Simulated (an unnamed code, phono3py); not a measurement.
# Thermal conductivity of SrCl₂

SrCl₂ in the cubic space group Fm3̄m, a = 7.181 Å. RPBE force constants from the unnamed code, conductivity by phono3py, at the computed lattice constants; third-order terms from a 2 × 2 × 2 supercell, between atoms up to 3.7 Å apart, 15 × 15 × 15 phonon wavevectors.

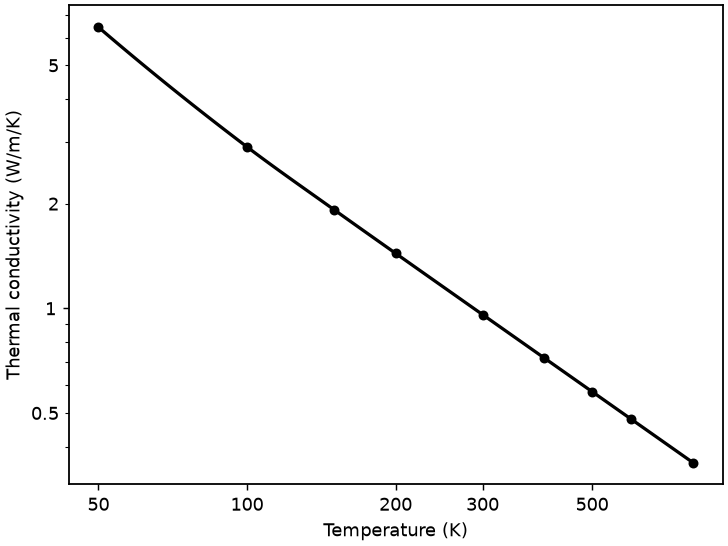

At 300 K the lattice conducts 0.96 W/m/K. From 300 K up the conductivity falls as T to the power −1.00, close to the 1/T that scattering between three phonons gives. Three-phonon scattering and scattering by natural isotopes are included in the relaxation-time approximation, which counts normal processes as resistive and so tends to lie low. Four-phonon processes, which would lower the values, aren't included, nor are surfaces and defects, which limit real samples at low temperature.

Run times and hardware (RPBE, SrCl2, 3 atoms in the unit cell, third-order supercell 2×2×2, dense mesh 15×15×15), all on 4 threads of Arm Neoverse V1, shared host:

| program | run | k-mesh | cutoff | q-mesh | supercell | wall time |
| --- | --- | --- | --- | --- | --- | --- |
| unnamed code | finite-displacement phonons and thermal conductivity | 4×4×4 | 420 eV | 4×4×4 | – | 5.4 min |
| phono3py | three-phonon scattering from given force constants | – | – | – | 4×4×4 | 11 s |
